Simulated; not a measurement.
# ³¹P MAS spectrum of paramagnetic CrPO₄ at two spinning rates

CrPO₄ (space group Cmcm, No. 63). Its Cr ions each carry a spin of 3/2, and some of their spin density reaches the other nuclei. That density was computed with r²SCAN, relaxed atoms and all moments parallel, and scaled down to the polarisation that a field gives above the ordering temperature, as S(S + 1)/(T − θ), with θ set to zero, which leaves the size of the shifts rough. The spread of the sidebands comes from the dipole fields of the ions. The spectra are drawn for 11.7 T (201.8 MHz) and 340 K, with lines of a set width; real ones are often much broader and then run together.

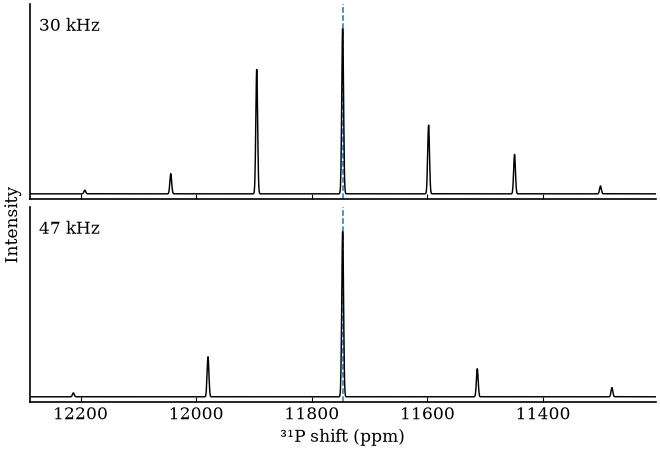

The isotropic line stands at 11747 ppm (dashed) in both spectra. All others are sidebands, 149 ppm apart at 30 kHz and 233 ppm at 47 kHz, so they move when the rate changes and give themselves away. Faster spinning also leaves fewer of them. Orbital shifts and those from an anisotropic g aren't included. Whether CrPO₄ takes this structure at room conditions isn't tested here.

The run (SCF and fields at the nuclei, r2SCAN, spin-polarised, CrPO4, 12 atoms, k-mesh 6×6×4, cutoff 500 eV) took 29 s on 4 threads of Arm Neoverse V2, shared host.
